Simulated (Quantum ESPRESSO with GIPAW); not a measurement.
# ¹⁹F powder pattern of CaMgAsO₄F at rest

CaMgAsO₄F in the monoclinic space group C2/c. The magnetic shielding tensors come from a GIPAW calculation (PBEsol, Quantum ESPRESSO), after the atoms had been relaxed in the given cell. The plot shows what the F site would give in a powder that doesn't spin, from the shielding tensor alone; couplings to other nuclei are left out, and 1.1 ppm of broadening is added. No reference line is used, so all values count from the isotropic shift.

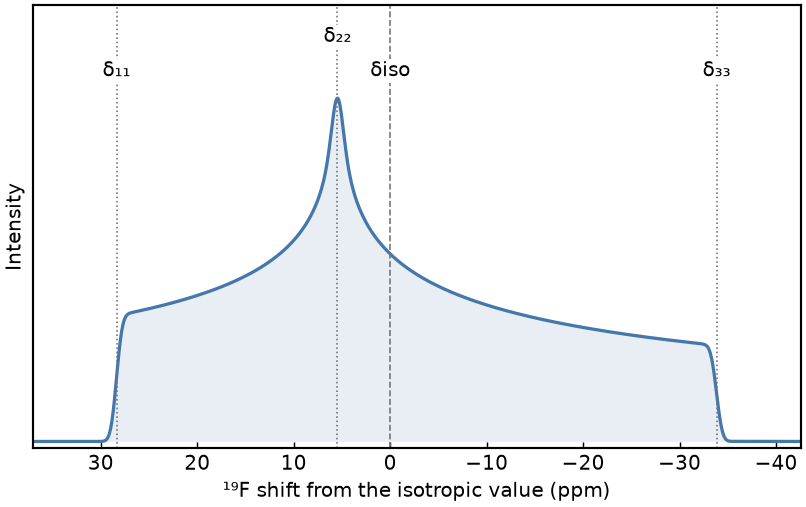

Each F atom has two Mg and one Ca at 1.91 to 2.23 Å. The pattern begins at δ₁₁ = 28.4 ppm, peaks at δ₂₂ = 5.5 ppm and ends at δ₃₃ = −33.8 ppm: the shifts with the field along each of the tensor's own axes. The span is 62.2 ppm and the skew 0.26. Fast spinning at the magic angle would gather all this into one line at zero, the mean of the three.

Wall times in the study that this comes from, which may hold more runs than are used here (PBEsol, CaMgAsO4F, 16 atoms, k-mesh 4×4×3, cutoff 65 Ry), all on 4 MPI ranks of Intel Xeon 6975P-C (Granite Rapids), shared host:

| program | run | wall time |
| --- | --- | --- |
| Quantum ESPRESSO's pw.x | SCF | 5.7 min |
| Quantum ESPRESSO's gipaw.x | NMR shieldings | 41 min |

Each time is that of one step. Some steps read the files of earlier runs, which need not all be listed here.

[This study's Quantum ESPRESSO runs used a patched development version (8.0dev).]
